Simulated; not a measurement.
**Al: a changed input and its effect**

System: Al (P1, 8 atoms in the cell).
Method of run 1: DFT PBE+D3(BJ), scalar-relativistic, plane waves, PAW, no spin polarisation.

The structure derives from an entry of the Crystallography Open Database. Text and figures count atoms from 1; the logs count them from 0 in places.

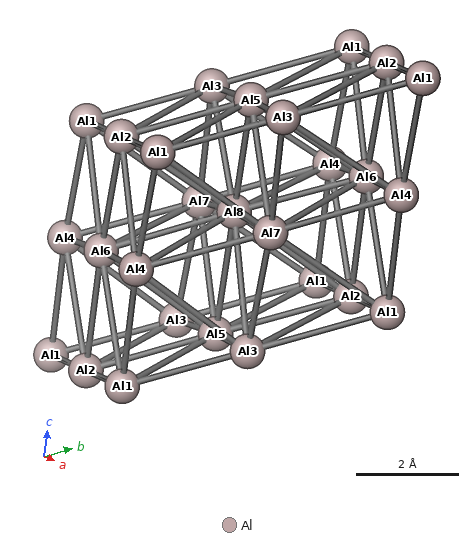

Fig. 1: The structure as given in the input (ball-and-stick view of the cell of the calculation, seen slightly off an axis; atoms are numbered from 1 in the order of the input). An atom can appear more than once, as a periodic image.

Input file, run 1:
```yaml
crystal:
  lattice:
    - [-4.04796, 4.04796, 0.0]
    - [-4.04796, 0.0, 4.04796]
    - [0.0, 4.04796, 4.04796]
  atoms:
    - { symbol: Al, position: [-0.0048186336, 0.0134975952, -0.0079042398] }
    - { symbol: Al, position: [0.5042806609, 0.0077647654, -0.0047687792] }
    - { symbol: Al, position: [0.0120026255, 0.4811001183, -0.0044779013] }
    - { symbol: Al, position: [0.0088746537, -0.0058616224, 0.5009282582] }
    - { symbol: Al, position: [0.5004332948, 0.4976584137, -0.0029823053] }
    - { symbol: Al, position: [0.4977102342, -0.0017905487, 0.5101313048] }
    - { symbol: Al, position: [-0.0066797531, 0.506283801, 0.4926490372] }
    - { symbol: Al, position: [0.4881969176, 0.5013474775, 0.5164246253] }
basis:
  ecutwfc: 420
kpoints:
  mp_grid: { grid: [10, 10, 10] }
hamiltonian:
  xc: pbe
  dispersion: d3bj
scf:
  occupations: { method: gaussian, width: 0.15 }
output:
  forces: true
  stress: true
  eigenvalues: true
```

Command:
```bash
dft run input.yaml --threads 2 --pin off --max-ram 5120MiB --backend cpu --events-out ev --progress --plain --runs-dir out
```

Hardware: 2 threads of Intel Xeon @ 2.50GHz (Skylake/Cascade Lake), 32 GiB of memory available, shared host.

Output, shortened to warnings, some set-up lines, iterations and results (run 1):
```
Basis set: ecut = 420 eV, 2637 PW (Γ), exchange–correlation on 80×80×80 points (8 copies of the dense FFT grid, shifted against one another)
Symmetry: 1 space group operations
k-points: 504 of 1000 (time reversal used)
Initial density: superposition of atomic densities (neutral atoms: chi_scale 0, normalization atom), corrected by the library's trained network
[...]
SCF iter   1: F=—  HF=-4302.617315 eV  |F-HF|=—  |Δ(HF+E_count)|=         —  Δρ=5.63e-4  dr2=2.88e-4  ethr=1.77e-3  ⟨swp⟩=6.6  Hψ=57367  notcnv=0  defer=1
SCF iter   2: F=—  HF=-4302.617753 eV  |F-HF|=—  |Δ(HF+E_count)|=   4.38e-4  Δρ=3.37e-4  dr2=1.01e-4  ethr=1.20e-6  ⟨swp⟩=2.1  Hψ=18709  notcnv=0  defer=3
SCF iter   3: F=—  HF=-4302.617829 eV  |F-HF|=—  |Δ(HF+E_count)|=   7.64e-5  Δρ=3.34e-5  dr2=1.77e-6  ethr=4.21e-7  ⟨swp⟩=2.0  Hψ=14298  notcnv=0  defer=3
SCF iter   4: F=—  HF=-4302.617848 eV  |F-HF|=—  |Δ(HF+E_count)|=   1.92e-5  Δρ=9.10e-6  dr2=1.20e-7  ethr=7.37e-9  ⟨swp⟩=2.1  Hψ=14715  notcnv=0  defer=3
SCF iter   5: F=-4302.617848 eV  HF=-4302.617848 eV  |F-HF|=8.91e-10  |Δ(HF+E_count)|=   1.14e-8  Δρ=1.29e-6  dr2=2.44e-9  ethr=5.02e-10  ⟨swp⟩=2.2  Hψ=14553  notcnv=0  …
SCF iter   6: F=-4302.617848 eV  HF=-4302.617848 eV  |F-HF|=8.55e-11  |Δ(HF+E_count)|=  5.66e-10  Δρ=2.51e-7  dr2=1.40e-10  ethr=1.02e-11  ⟨swp⟩=4.6  Hψ=38375  notcnv=0
SCF 1 converged in 6 iterations: F = -4302.617848 eV  dr2 = 1.40e-10
SCF converged after 6 iterations
Free energy (F): -4302.617848 eV
Harris-Foulkes:  -4302.617848 eV  (|F-HF|=8.55e-11)
Internal energy: -4302.577111 eV  (E = F + TS)
E sigma→0 (E₀):  -4302.597479 eV
Entropy (-TS):   -0.040737 eV (-5.092 meV/atom)
Fermi energy:    7.928328 eV
--- Per-component energies (eV) ---
  E_band       = 83.472564
  E_kinetic    = 181.773278
  E_local      = 77.409005  (includes V_loc(G=0)·N_el)
  E_nonlocal   = 82.596069
  E_hartree    = 1.182052
  E_xc         = -317.664431
  E_vxc        = -231.400339  (∫ρ·V_xc dr)
  E_paw        = -3738.679317  (= ΣΔE_a)
  E_vpaw       = -29.269544  (= ΣTr[D̂ρ^β])
  E_aug_tail   = -0.000017  (compensation charges beyond the density's cutoff)
  E_ewald      = -586.516370
  E_disp       = -2.677380  (pairwise vdW)
  E_smearing   = -0.040737  (= −TS)
  E_closure    = 0.000000  (closes the sum)
  Σ components = -4302.617848   (vs F -4302.617848, Δ=0.00e0)
--- Forces (eV/Å), atoms counted from 1 ---
  atom   1  Al     0.27015463     0.23987961    -0.17237149
  atom   2  Al     0.30091388     0.31318210    -0.24289198
  atom   3  Al     0.03762339    -0.20369503     0.60792505
  atom   4  Al     0.06896862    -0.17379284     0.06753421
  atom   5  Al    -0.06378084     0.16201190     0.40736240
  atom   6  Al    -0.18406021    -0.10822864    -0.05399863
  atom   7  Al    -0.12469393    -0.00756207    -0.11209378
  atom   8  Al    -0.30512541    -0.22179495    -0.50146568
  max |Σ_I F_I| component: 1.14e-7 eV/Å
--- Stress (GPa, compression-positive) ---
       -3.393011       0.006039      -0.033785
        0.006039      -3.470052      -0.090459
       -0.033785      -0.090459      -3.332125
  P = ⅓ Tr σ = -3.3984 GPa (-33.984 kbar)
```

The input of run 2 differs as follows (lines with − go, lines with + come):
```diff
-    - { symbol: Al, position: [-0.0048186336, 0.0134975952, -0.0079042398] }
-    - { symbol: Al, position: [0.5042806609, 0.0077647654, -0.0047687792] }
-    - { symbol: Al, position: [0.0120026255, 0.4811001183, -0.0044779013] }
-    - { symbol: Al, position: [0.0088746537, -0.0058616224, 0.5009282582] }
-    - { symbol: Al, position: [0.5004332948, 0.4976584137, -0.0029823053] }
-    - { symbol: Al, position: [0.4977102342, -0.0017905487, 0.5101313048] }
-    - { symbol: Al, position: [-0.0066797531, 0.506283801, 0.4926490372] }
-    - { symbol: Al, position: [0.4881969176, 0.5013474775, 0.5164246253] }
+    - { symbol: Al, position: [-0.0096151394, 0.0026741372, 0.0052738508] }
+    - { symbol: Al, position: [0.501047999, 0.0453076645, -0.0417532142] }
+    - { symbol: Al, position: [0.0012509356, 0.469162131, 0.0189989692] }
+    - { symbol: Al, position: [-0.0290970491, -0.0083567782, 0.5486169545] }
+    - { symbol: Al, position: [0.5257290262, 0.4697704669, -0.0189121654] }
+    - { symbol: Al, position: [0.5072563289, 0.0033933236, 0.4558590699] }
+    - { symbol: Al, position: [0.0091631456, 0.5189505782, 0.4992509393] }
+    - { symbol: Al, position: [0.4942647532, 0.4990984769, 0.5326655961] }
```

Predict how the results change.

With the same functional and potentials, run 2 lies 91.0 meV per atom higher. The pressure goes from −3.40 to −0.56 GPa. The largest force goes from 0.642 to 2.263 eV/Å. The number of SCF iterations is the same.

Output, shortened to warnings, some set-up lines, iterations and results (run 2):
```
Basis set: ecut = 420 eV, 2637 PW (Γ), exchange–correlation on 80×80×80 points (8 copies of the dense FFT grid, shifted against one another)
Symmetry: 1 space group operations
k-points: 504 of 1000 (time reversal used)
Initial density: superposition of atomic densities (neutral atoms: chi_scale 0, normalization atom), corrected by the library's trained network
[...]
SCF iter   1: F=—  HF=-4301.889355 eV  |F-HF|=—  |Δ(HF+E_count)|=         —  Δρ=9.79e-4  dr2=2.13e-3  ethr=1.77e-3  ⟨swp⟩=6.7  Hψ=59422  notcnv=0  defer=2
SCF iter   2: F=—  HF=-4301.889449 eV  |F-HF|=—  |Δ(HF+E_count)|=   9.40e-5  Δρ=5.67e-4  dr2=5.78e-4  ethr=8.88e-6  ⟨swp⟩=2.0  Hψ=16462  notcnv=0  defer=2
SCF iter   3: F=—  HF=-4301.889444 eV  |F-HF|=—  |Δ(HF+E_count)|=   5.19e-6  Δρ=8.23e-5  dr2=1.50e-5  ethr=2.41e-6  ⟨swp⟩=2.5  Hψ=14831  notcnv=0  defer=2
SCF iter   4: F=—  HF=-4301.889489 eV  |F-HF|=—  |Δ(HF+E_count)|=   4.54e-5  Δρ=1.60e-5  dr2=4.26e-7  ethr=6.25e-8  ⟨swp⟩=2.5  Hψ=15174  notcnv=0  defer=2
SCF iter   5: F=-4301.889489 eV  HF=-4301.889489 eV  |F-HF|=1.80e-9  |Δ(HF+E_count)|=   1.93e-8  Δρ=2.60e-6  dr2=9.06e-9  ethr=1.78e-9  ⟨swp⟩=2.2  Hψ=15022  notcnv=0  defer=2
SCF iter   6: F=-4301.889489 eV  HF=-4301.889489 eV  |F-HF|=6.28e-11  |Δ(HF+E_count)|=  9.85e-10  Δρ=3.10e-7  dr2=1.68e-10  ethr=3.77e-11  ⟨swp⟩=5.7  Hψ=38433  notcnv=0
SCF 1 converged in 6 iterations: F = -4301.889489 eV  dr2 = 1.68e-10
SCF converged after 6 iterations
Free energy (F): -4301.889489 eV
Harris-Foulkes:  -4301.889489 eV  (|F-HF|=6.28e-11)
Internal energy: -4301.847756 eV  (E = F + TS)
E sigma→0 (E₀):  -4301.868622 eV
Entropy (-TS):   -0.041733 eV (-5.217 meV/atom)
Fermi energy:    7.891468 eV
--- Per-component energies (eV) ---
  E_band       = 82.231989
  E_kinetic    = 183.795892
  E_local      = 69.106949  (includes V_loc(G=0)·N_el)
  E_nonlocal   = 83.767987
  E_hartree    = 3.731297
  E_xc         = -318.271900
  E_vxc        = -232.139916  (∫ρ·V_xc dr)
  E_paw        = -3739.233964  (= ΣΔE_a)
  E_vpaw       = -29.761504  (= ΣTr[D̂ρ^β])
  E_aug_tail   = -0.000017  (compensation charges beyond the density's cutoff)
  E_ewald      = -582.066706
  E_disp       = -2.677294  (pairwise vdW)
  E_smearing   = -0.041733  (= −TS)
  E_closure    = 0.000000  (closes the sum)
  Σ components = -4301.889489   (vs F -4301.889489, Δ=0.00e0)
--- Forces (eV/Å), atoms counted from 1 ---
  atom   1  Al    -0.35425391     0.74308820    -0.62831028
  atom   2  Al     2.11526228     0.64323886    -0.48444278
  atom   3  Al     0.05038737    -0.19191617     0.76805268
  atom   4  Al    -0.85410503    -0.14712364    -0.85974213
  atom   5  Al    -0.70027081    -0.00161419     1.71732362
  atom   6  Al     0.46179133     0.36068137     0.77864393
  atom   7  Al     0.03748741    -0.02722331    -0.52756867
  atom   8  Al    -0.75629755    -1.37913148    -0.76395630
  max |Σ_I F_I| component: 1.08e-6 eV/Å
--- Stress (GPa, compression-positive) ---
       -0.264670       0.993576       0.293545
        0.993576      -1.091894       0.304319
        0.293545       0.304319      -0.337074
  P = ⅓ Tr σ = -0.5645 GPa (-5.645 kbar)
```

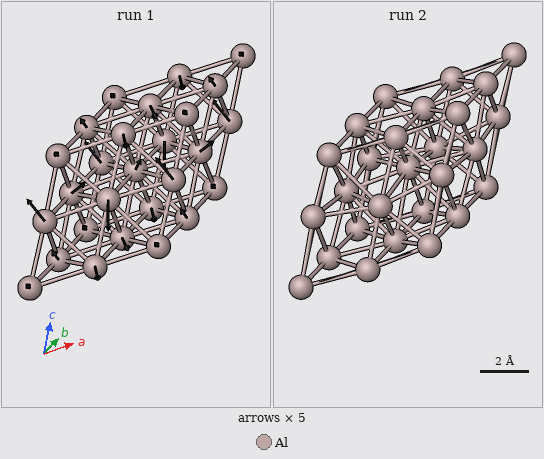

Fig. 2: The two input geometries at one scale (ball-and-stick view of the cell of the calculation, seen at an oblique angle). The black arrows on the first give the shifts of the atoms relative to the cell, with their mean removed, magnified 5 times. An Al atom moves most: 0.28 Å. (The mean shift of all atoms is removed.) The lattice vectors keep their values. Among the contacts that change: Al–Al 2.866 → 3.219 Å, Al–Al 2.860 → 2.533 Å, Al–Al 2.942 → 3.210 Å, Al–Al 2.784 → 2.520 Å.

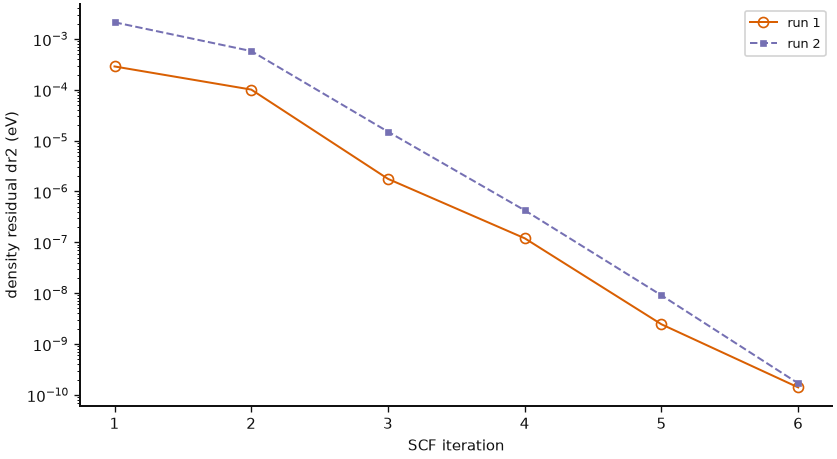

Fig. 3: Convergence of the two runs: density residual dr2 against the SCF iteration. Run 1 takes 6 iterations in all, and run 2 takes 6.

The two runs side by side:

| quantity | run 1 | run 2 |
| --- | --- | --- |
| outcome | converged | converged |
| free energy per atom (eV) | −537.8272 | −537.7362 |
| energy per atom, smearing taken to zero (eV) | −537.8247 | −537.7336 |
| gap on the mesh (eV) | 0.00 | 0.00 |
| pressure (GPa) | −3.40 | −0.56 |
| largest force (eV/Å) | 0.642 | 2.263 |
| SCF iterations | 6 | 6 |
| irreducible k-points | 504 | 504 |
| plane waves at Γ | 2637 | 2637 |
| wall time (shared host) | 48 s | 55 s |
